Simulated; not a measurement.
**Magnetic state of NiPt3 from several starts**

A self-consistent run ends on one state, which hangs on the start. Several orders of NiPt3 are therefore started and their energies compared.

Calculated with an electronic-structure code; PBE; plane-wave spin-polarised DFT, collinear, default PAW files, self-consistent single point.

## Step 1: The starting structure

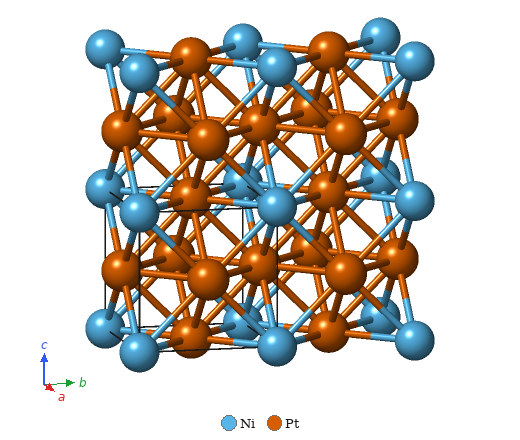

Start, viewed slightly off an axis; nickel blue, platinum orange. 1×2×2 cells are drawn. Some periodic images of atoms are drawn too.

## Step 2: Start 1: ferro +

The density is converged from the given moments; the state reached depends on that start.

All moments start parallel, the simplest order.

The input, input.yaml:

```yaml
crystal:
  lattice:
    - [3.8550366, 0.0, 0.0]
    - [0.0, 3.8550366, 0.0]
    - [0.0, 0.0, 3.8550366]
  atoms:
    - { symbol: Ni, position: [0.0, 0.0, 0.0], spin: 1.0 }
    - { symbol: Pt, position: [0.0, 0.5, 0.5] }
    - { symbol: Pt, position: [0.5, 0.0, 0.5] }
    - { symbol: Pt, position: [0.5, 0.5, 0.0] }
magnetization:
  spin_polarized: true
kpoints:
  mp_grid: { grid: [10, 10, 10] }
hamiltonian:
  xc: pbe
scf:
  occupations: { method: fermi_dirac, width: 0.1 }
  lower_state_search: "off"
checkpoint:
  write: ground.run
  compress: false
  write_wavefunctions: false
  write_every: 100000
```

Command:

```
dft run input.yaml --threads 2 --pin off --max-ram 5120MiB --backend cpu --events-out ev --progress --plain --runs-dir out
```

Numbers of over 12 decimals in the logs are rounded to 6 here.

Log:

```text
Engine: dft, aarch64-unknown-linux-gnu
Pseudopotentials: kind: paw
Pseudopotential: Ni, paw, valence charge 18, recommended cutoff 420 eV (normal), Ni.paw
Pseudopotential: Pt, paw, valence charge 18, recommended cutoff 420 eV (normal), Pt.paw
Functional definition: PBE
  parameter kappa = 0.804
  parameter beta = 0.066725
  exchange = pbe_x(kappa = kappa, mu = beta*pi^2/3)
  correlation = pbe_c(beta = beta)
Crystal: 4 atoms, lattice volume = 57.291 Å³
Basis set: ecut = 420 eV, 1141 PW (Γ)
Bands: 44, of which v1, the nominal top of the filled ones, is band 36 counted from 1 (35 counted from 0)
Symmetry: 48 space group operations
Space group: Pm-3m (ITA 221), of the structure as read, at distance tolerance 3.9e-5 Å
Magnetic group: BNS 221.92 (UNI 1594), of the structure as read, at distance tolerance 3.9e-5 Å
k-points: 56 of 1000
Non-local potential: Ni, projectors of the file, l = 0: 3, l = 1: 2, l = 2: 3, l = 3: 1
Non-local potential: Pt, projectors of the file, l = 0: 3, l = 1: 2, l = 2: 2, l = 3: 1
PAW form: soft (Blöchl's): semilocal exchange-correlation on the pseudo side does not see the compensation charge
PAW one-centre angular grid: Ni, 590 points (default); XC on 64 Gauss nodes
PAW one-centre angular grid: Pt, 590 points (default); XC on 64 Gauss nodes
Initial density: superposition of atomic densities (chi_scale 0.1, normalization cell)
Starting moments: Σ|m| = 1 μB on 1 of 4 sites
Initial wavefunctions: pseudopotential atomic-orbital guess
Functional: x = pbe(κ = 0.804, μ = 0.219515), c = pbe(β = 0.066725)
SCF iter   1: F=—  HF=-43414.127410 eV  |F-HF|=—  |Δ(HF+E_count)|=         —  Δρ=1.70e-1 (↑8.05e-2 ↓1.70e-1)  dr2=3.69e1  dr2_m=1.52e0  M=0.100 μB ∫|m|=0.126 μB  β_m=0.30  ethr=3.10e-3  ⟨swp⟩=5.6  Hψ=15715  notcnv=0  defer=41
preconditioner: auto → Kerker (q_TF=auto, 2.834 Å⁻¹)  [metal: Δε(μ)=0.009 eV  Ē_g=9.132 eV  σ=0.100 eV  W_gap=0.02  n_scr=26 (ndim 8)  ℏωp=31.0 eV  f_vac=0.000  D(μ)=3.40/eV (n_scr^D=32)]
spin=Collinear: Kerker preconditioning applied to the charge; magnetization (m = ρ↑ − ρ↓) channel mixes plain (no charge-response kernel on spin).
SCF iter   2: F=—  HF=-43410.412947 eV  |F-HF|=—  |Δ(HF+E_count)|=    3.71e0  Δρ=7.65e-2 (↑6.04e-2 ↓7.65e-2)  dr2=5.77e0  dr2_m=4.82e-2  M=1.042 μB ∫|m|=1.060 μB  β_m=1.00  ethr=3.10e-3  ⟨swp⟩=3.0  Hψ=11195  notcnv=0  defer=140
SCF iter   3: F=—  HF=-43409.852138 eV  |F-HF|=—  |Δ(HF+E_count)|=   5.61e-1  Δρ=8.07e-2 (↑3.19e-2 ↓8.07e-2)  dr2=7.67e0  dr2_m=6.28e-1  M=0.360 μB ∫|m|=0.433 μB  β_m=0.30  ethr=3.10e-3  ⟨swp⟩=2.2  Hψ=10440  notcnv=0  defer=112
SCF iter   4: F=—  HF=-43409.626912 eV  |F-HF|=—  |Δ(HF+E_count)|=   2.25e-1  Δρ=1.16e-1 (↑5.84e-2 ↓1.16e-1)  dr2=1.49e1  dr2_m=5.06e-1  M=1.421 μB ∫|m|=1.453 μB  β_m=1.00  ethr=3.10e-3  ⟨swp⟩=2.5  Hψ=8141  notcnv=0  defer=124
SCF iter   5: F=—  HF=-43409.093205 eV  |F-HF|=—  |Δ(HF+E_count)|=   5.34e-1  Δρ=7.18e-2 (↑1.64e-2 ↓7.18e-2)  dr2=2.26e0  dr2_m=9.17e-1  M=0.655 μB ∫|m|=0.732 μB  β_m=0.30  ethr=3.10e-3  ⟨swp⟩=2.0  Hψ=7469  notcnv=0  defer=116
SCF iter   6: F=—  HF=-43409.048036 eV  |F-HF|=—  |Δ(HF+E_count)|=   4.52e-2  Δρ=1.37e-2 (↑1.37e-2 ↓1.32e-2)  dr2=2.50e-3  dr2_m=9.37e-2  M=0.983 μB ∫|m|=1.046 μB  β_m=1.00  ethr=3.10e-3  ⟨swp⟩=1.9  Hψ=6069  notcnv=0  defer=126
SCF iter   7: F=—  HF=-43409.111604 eV  |F-HF|=—  |Δ(HF+E_count)|=   6.36e-2  Δρ=6.66e-3 (↑1.28e-3 ↓6.66e-3)  dr2=3.13e-2  dr2_m=4.63e-3  M=0.932 μB ∫|m|=1.005 μB  β_m=0.30  ethr=3.48e-6  ⟨swp⟩=2.0  Hψ=9053  notcnv=0  defer=130
SCF iter   8: F=—  HF=-43409.114034 eV  |F-HF|=—  |Δ(HF+E_count)|=   2.43e-3  Δρ=4.28e-3 (↑8.81e-4 ↓4.28e-3)  dr2=1.57e-2  dr2_m=1.72e-3  M=0.941 μB ∫|m|=1.014 μB  β_m=1.00  ethr=3.48e-6  ⟨swp⟩=2.0  Hψ=8892  notcnv=0  defer=130
SCF iter   9: F=—  HF=-43409.115442 eV  |F-HF|=—  |Δ(HF+E_count)|=   1.41e-3  Δρ=3.20e-3 (↑2.78e-3 ↓3.20e-3)  dr2=2.02e-2  dr2_m=2.71e-5  M=0.938 μB ∫|m|=1.014 μB  β_m=0.30  ethr=3.48e-6  ⟨swp⟩=2.0  Hψ=5370  notcnv=0  defer=130
SCF iter  10: F=—  HF=-43409.114828 eV  |F-HF|=—  |Δ(HF+E_count)|=   6.14e-4  Δρ=2.91e-3 (↑1.13e-3 ↓2.91e-3)  dr2=1.85e-3  dr2_m=2.08e-3  M=0.982 μB ∫|m|=1.056 μB  β_m=1.00  ethr=3.48e-6  ⟨swp⟩=2.0  Hψ=5428  notcnv=0  defer=130
[...]
spin-set hold released at iteration 12 (site moments contracting): the magnetisation degrees of freedom join the quasi-Newton model from the next iteration; the mixer history was flushed
[...]
SCF iter  16: F=—  HF=-43409.115372 eV  |F-HF|=—  |Δ(HF+E_count)|=   1.29e-4  Δρ=3.56e-4 (↑3.56e-4 ↓1.54e-4)  dr2=6.83e-5  dr2_m=1.89e-5  M=1.016 μB ∫|m|=1.095 μB  β_m=0.16  ethr=1.11e-7  ⟨swp⟩=2.0  Hψ=8626  notcnv=0  defer=130
SCF iter  17: F=—  HF=-43409.115507 eV  |F-HF|=—  |Δ(HF+E_count)|=   1.36e-4  Δρ=2.21e-4 (↑2.21e-4 ↓1.06e-4)  dr2=1.03e-5  dr2_m=1.21e-5  M=1.029 μB ∫|m|=1.110 μB  β_m=0.41  ethr=9.49e-8  ⟨swp⟩=2.0  Hψ=5913  notcnv=0  defer=130
SCF iter  18: F=—  HF=-43409.115631 eV  |F-HF|=—  |Δ(HF+E_count)|=   1.24e-4  Δρ=3.80e-5 (↑3.80e-5 ↓2.30e-5)  dr2=1.92e-6  dr2_m=1.37e-7  M=1.056 μB ∫|m|=1.141 μB  β_m=0.61  ethr=1.43e-8  ⟨swp⟩=2.2  Hψ=8979  notcnv=0  defer=130
SCF iter  19: F=—  HF=-43409.115632 eV  |F-HF|=—  |Δ(HF+E_count)|=   2.76e-7  Δρ=4.31e-5 (↑2.07e-5 ↓4.31e-5)  dr2=2.01e-6  dr2_m=1.50e-7  M=1.055 μB ∫|m|=1.140 μB  β_m=0.70  ethr=2.67e-9  ⟨swp⟩=1.5  Hψ=5367  notcnv=0  defer=130
SCF iter  20: F=—  HF=-43409.115632 eV  |F-HF|=—  |Δ(HF+E_count)|=   2.72e-8  Δρ=1.47e-5 (↑7.40e-6 ↓1.47e-5)  dr2=2.40e-7  dr2_m=1.84e-8  M=1.055 μB ∫|m|=1.140 μB  β_m=0.85  ethr=2.67e-9  ⟨swp⟩=1.0  Hψ=4797  notcnv=0  defer=130
iter 21 did not close the SCF: its close was put off for a magnetic moment that had not settled (scf_convergence_deferred on its scf_iter line)
SCF iter  21: F=-43409.115631 eV  HF=-43409.115632 eV  |F-HF|=3.50e-8  |Δ(HF+E_count)|=   4.22e-9  Δρ=7.33e-6 (↑1.86e-6 ↓7.33e-6)  dr2=4.21e-8  dr2_m=4.11e-9  M=1.055 μB ∫|m|=1.140 μB  β_m=0.92  ethr=1.39e-10  ⟨swp⟩=2.0  Hψ=9406  notcnv=0
iter 22 did not close the SCF: its close was put off for a magnetic moment that had not settled (scf_convergence_deferred on its scf_iter line)
SCF iter  22: F=-43409.115631 eV  HF=-43409.115632 eV  |F-HF|=5.16e-8  |Δ(HF+E_count)|=   1.34e-9  Δρ=8.18e-6 (↑2.41e-6 ↓8.18e-6)  dr2=5.43e-8  dr2_m=4.66e-9  M=1.055 μB ∫|m|=1.140 μB  β_m=0.96  ethr=5.84e-11  ⟨swp⟩=1.0  Hψ=10175  notcnv=0
SCF iter  23: F=-43409.115632 eV  HF=-43409.115632 eV  |F-HF|=3.83e-9  |Δ(HF+E_count)|=   2.36e-9  Δρ=1.84e-6 (↑1.01e-6 ↓1.84e-6)  dr2=4.37e-9  dr2_m=1.41e-10  M=1.055 μB ∫|m|=1.140 μB  ethr=5.84e-11  ⟨swp⟩=1.0  Hψ=10176  notcnv=0
SCF 1 converged in 23 iterations: F = -43409.115632 eV  dr2 = 4.37e-9
  greatest PAW one-centre occupation: 1.001 electrons in one spin orbital (limit 2), on the Ni atom at site 0 (counted from 0), in its partial waves of l = 1
SCF converged after 23 iterations
Magnetization: 1.0552 μB (36.5276 up, 35.4724 down)
Absolute magnetization: 1.1400 μB (∫|ρ↑−ρ↓|, with the PAW one-centre terms)
Spin contamination: 0.0426 ħ² per cell (⟨S²⟩ above its minimum at these occupations)
Per-site moments (μB) at R_I (Å): [(0.665750, 1.124443), (0.142131, 1.124443), (0.142131, 1.124443), (0.142131, 1.124443)]
Free energy (F): -43409.115632 eV
Harris-Foulkes:  -43409.115632 eV  (|F-HF|=3.83e-9)
Internal energy: -43408.908446 eV  (E = F + TS)
E sigma→0 (E₀):  -43409.012039 eV
Entropy (-TS):   -0.207185 eV (-51.796 meV/atom)
Fermi energy:    21.846767 eV
--- Per-component energies (eV) ---
  E_band       = -684.147803
  E_kinetic    = 2195.287024
  E_local      = -8057.062915  (includes V_loc(G=0)·N_el)
  E_nonlocal   = 1238.654110
  E_hartree    = 3177.095305
  E_xc         = -870.377587
  E_vxc        = -1018.201041  (∫ρ·V_xc dr)
  E_paw        = -29995.020244  (= ΣΔE_a)
  E_vpaw       = -1397.019846  (= ΣTr[D̂ρ^β])
  E_aug_tail   = 0.001084  (compensation charges beyond the density's cutoff)
  E_ewald      = -11097.485224
  E_smearing   = -0.207185  (= −TS)
  E_closure    = 0.000000  (closes the sum)
  Σ components = -43409.115632   (vs F -43409.115632, Δ=0.00e0)
```

The job ended after 16 s (2 threads of Arm Neoverse V1, shared host; peak memory 0.45 GiB).

The column dr2 measures how far the density is from self-consistency, as an energy; F and HF (Harris–Foulkes) agree once it is small.

Site moment by atom:

| atom | site moment (μB) |
| --- | --- |
| Ni1 | 0.666 |
| Pt2 | 0.142 |
| Pt3 | 0.142 |
| Pt4 | 0.142 |

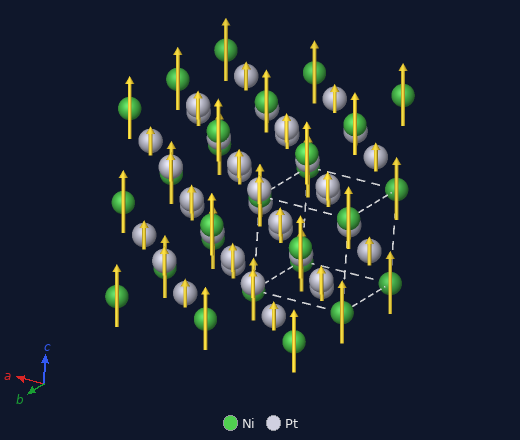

Site moment as arrows, the longest 0.666 μB. Up and down stand for the sign. Arrows give size and sign along the axis of quantisation, drawn up and down the page. Each arrow also spans its atom, so small moments look longer than they are. 2×2×2 cells are drawn. Some periodic images of atoms are drawn too.

The run ends ferromagnetic, with moments up to 0.666 μB.

## Step 3: Order 2, typed as antiferro q=(1/2,1/2,1/2) +−

Wavevectors q are in fractions of the reciprocal vectors of the first cell as typed.

Opposed moments come next; the k mesh has the same density, so that energies compare.

This order needs a doubled cell of 8 atoms.

input.yaml, the sections that differ from step 2:

```yaml
crystal:
  lattice:
    - [7.7100732, 0.0, 0.0]
    - [3.8550366, 3.8550366, 0.0]
    - [3.8550366, 0.0, 3.8550366]
  atoms:
    - { symbol: Ni, position: [0.0, 0.0, 0.0], spin: 1.0 }
    - { symbol: Ni, position: [0.5, 0.0, 0.0], spin: -1.0 }
    - { symbol: Pt, position: [0.5, 0.5, 0.5] }
    - { symbol: Pt, position: [0.0, 0.5, 0.5] }
    - { symbol: Pt, position: [0.0, 0.0, 0.5] }
    - { symbol: Pt, position: [0.5, 0.0, 0.5] }
    - { symbol: Pt, position: [0.0, 0.5, 0.0] }
    - { symbol: Pt, position: [0.5, 0.5, 0.0] }
kpoints:
  mp_grid: { grid: [5, 10, 10] }
# magnetization, hamiltonian, scf, checkpoint: as in step 2
```

Log:

```text
[...]
Crystal: 8 atoms, lattice volume = 114.582 Å³
Basis set: ecut = 420 eV, 2229 PW (Γ)
Bands: 88, of which v1, the nominal top of the filled ones, is band 72 counted from 1 (71 counted from 0)
Symmetry: 48 space group operations
[...]
k-points: 28 of 500
[...]
Starting moments: Σ|m| = 2 μB on 2 of 8 sites
Starting magnetic order: antiferromagnet; a translation exchanges its spin sublattices: spin-degenerate at every k-point
[...]
SCF iter   1: F=—  HF=-86828.255126 eV  |F-HF|=—  |Δ(HF+E_count)|=         —  Δρ=1.33e-1 (↑1.33e-1 ↓1.33e-1)  dr2=7.38e1  dr2_m=3.05e0  M=0.000 μB ∫|m|=0.224 μB  β_m=0.30  ethr=3.10e-3  ⟨swp⟩=4.8  Hψ=7467  notcnv=0  defer=79
[...]
SCF iter  22: F=-86818.226876 eV  HF=-86818.226876 eV  |F-HF|=2.66e-8  |Δ(HF+E_count)|=   9.69e-9  Δρ=3.07e-6 (↑3.07e-6 ↓3.07e-6)  dr2=3.12e-8  dr2_m=1.33e-9  M=0.000 μB ∫|m|=1.901 μB  ethr=6.94e-11  ⟨swp⟩=2.1  Hψ=4613  notcnv=0
SCF 1 converged in 22 iterations: F = -86818.226876 eV  dr2 = 3.12e-8
[...]
SCF converged after 22 iterations
Magnetization: 0.0000 μB (72.0000 up, 72.0000 down)
Absolute magnetization: 1.8942 μB (∫|ρ↑−ρ↓|, with the PAW one-centre terms)
[...]
Per-site moments (μB) at R_I (Å): [(0.756765, 1.124443), (-0.756765, 1.124443), (-6.719660599299854e-17, 1.124443), (5.819300310570995e-17, 1.124443), (-3.3066708388649364e-19, 1.124443), (1.9919151022089445e-17, 1.124443), (-1.8446903888253617e-16, 1.124443), (1.894176171186326e-16, 1.124443)]
Free energy (F): -86818.226876 eV
[...]
Internal energy: -86817.822465 eV  (E = F + TS)
E sigma→0 (E₀):  -86818.024671 eV
Entropy (-TS):   -0.404411 eV (-50.551 meV/atom)
Fermi energy:    21.839862 eV
[...]
```

Wall time 16 s (2 threads); peak memory 0.67 GiB; 31 s of CPU time.

Site moment by atom:

| atom | site moment (μB) |
| --- | --- |
| Ni1 | 0.757 |
| Ni2 | -0.757 |
| Pt3 | 0.000 |
| Pt4 | 0.000 |
| Pt5 | 0.000 |
| Pt6 | 0.000 |
| Pt7 | 0.000 |
| Pt8 | 0.000 |

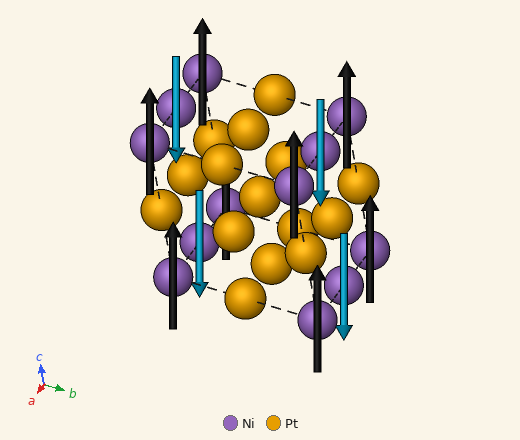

Site moment as arrows, the longest 0.757 μB. Up and down stand for the sign. Arrows give size and sign along the axis of quantisation, drawn up and down the page. The two directions have two colours. Some periodic images of atoms are drawn too.

The run ends antiferromagnetic, with moments up to 0.757 μB, 0.548 meV an atom above the first run in free energy.

[end of part 1 of 2]

[Logs and program files are shortened in this print: banners, set-up blocks, solver, clock and traceback lines can be left out without a mark of their own.]

[Logs are printed without paths, hosts, clocks, repeated set-up lines and the standing remarks that a program may print on its own settings, such as how far it seeks lower states.]

[Hosts, paths, dates, database ids (printed as entryN), source tags and the programs' standing remarks are cut or masked in the printed files.]

[Where a cell is said to come from a database of computed structures, the database is the Materials Project.]
